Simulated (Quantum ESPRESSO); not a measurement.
# How the atoms sit in RuSi

RuSi, cubic, space group P2₁3 (No. 198), a = 4.654 Å. This is the relaxed structure, by PBEsol with D3(BJ) dispersion in Quantum ESPRESSO.

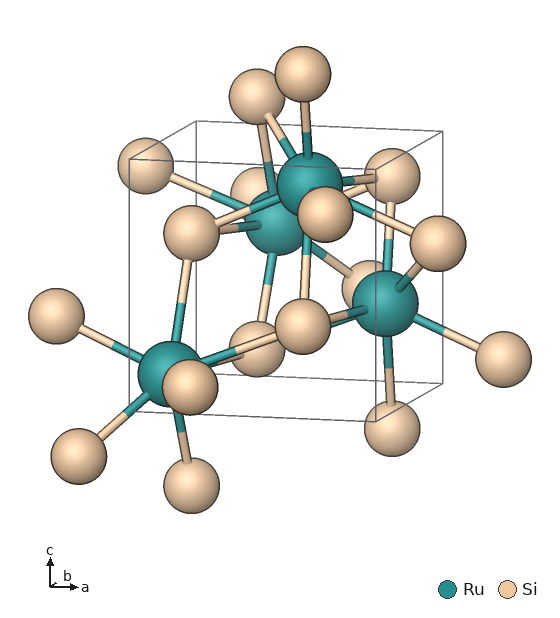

The frame is the conventional cell. Atoms beyond the cell are drawn where they complete the neighbours of those inside.

Around each Ru lie seven Si, four at 2.37–2.40 Å and three at 2.64 Å. Each Si is bound to seven Ru. The bonds link all atoms into one three-dimensional net.

The conventional cell holds 4 formula units in 100.8 Å³, which makes a density of 8.51 g/cm³. The structure is taken as given: this run doesn't tell whether it is the form that the compound takes at room conditions.

Cost of the run (Quantum ESPRESSO's pw.x, cell relaxation, PBEsol+D3(BJ), SiRu, 8 atoms, k-mesh 6×6×6, cutoff 612.3 eV): 3.4 min of wall time on 4 MPI ranks of Arm Neoverse V1, shared host.

[This study's Quantum ESPRESSO runs used version 7.5.]
